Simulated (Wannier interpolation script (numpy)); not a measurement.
# Fe under strain: anomalous Hall conductivity

Fe (space group Im3̄m, No. 229); a = 2.886 Å. The sum runs over 154 × 154 × 154 k-points of a Wannier model, built from a PBE run with spin–orbit coupling in Quantum ESPRESSO on 7 × 7 × 7 points, with Fermi occupations at 300 K. Counted along the magnetisation. The other runs scale all edges of this cell.

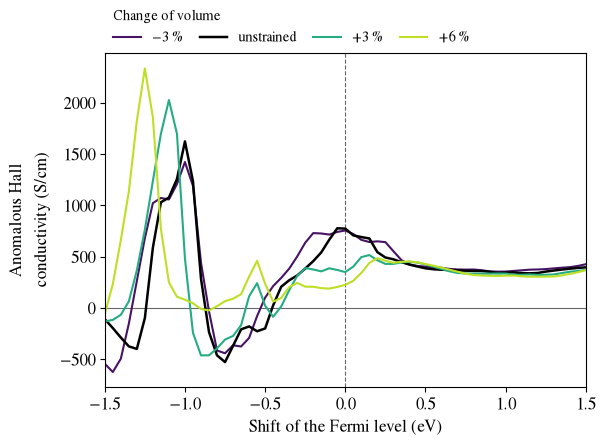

```
change of volume  cell volume (Å³)  spin moment (μB a cell)  anomalous Hall conductivity at the Fermi level (S/cm)
            −3 %             11.66                     2.26                                                    755
      unstrained             12.02                     2.36                                                    773
            +3 %             12.38                     2.54                                                    350
            +6 %             12.74                     2.61                                                    226
```

At the Fermi level the anomalous Hall conductivity goes from 755 to 226 S/cm from the first run of the table to the last, though not steadily. Each curve has its own Fermi level as zero. The sum holds the intrinsic contribution only, without scattering.

Values given without a source come from calculations.

Measured cost of this study's runs, whether or not they are used above (PBE, spin-orbit, Fe, 1 atom, cutoff 1047.6 eV), on shared hosts:

| program | run | k-mesh | hardware | runs | wall time |
| --- | --- | --- | --- | --- | --- |
| Quantum ESPRESSO's pw.x | SCF | 10×10×10 | 8 MPI ranks of Intel Xeon at 2.60GHz (Ice Lake) | 4 | 14 s each |
| Quantum ESPRESSO's pw.x | states at fixed density | 7×7×7 | 8 MPI ranks of Intel Xeon at 2.60GHz (Ice Lake) | 4 | 36 to 38 s each |
| Wannier interpolation script | sums over meshes up to 154×154×154 | 7×7×7 | 8 threads of Intel Xeon at 2.60GHz (Ice Lake) | 4 | 49 to 57 s each |

Each time is that of one step. Some steps read the files of earlier runs, which need not all be listed here.
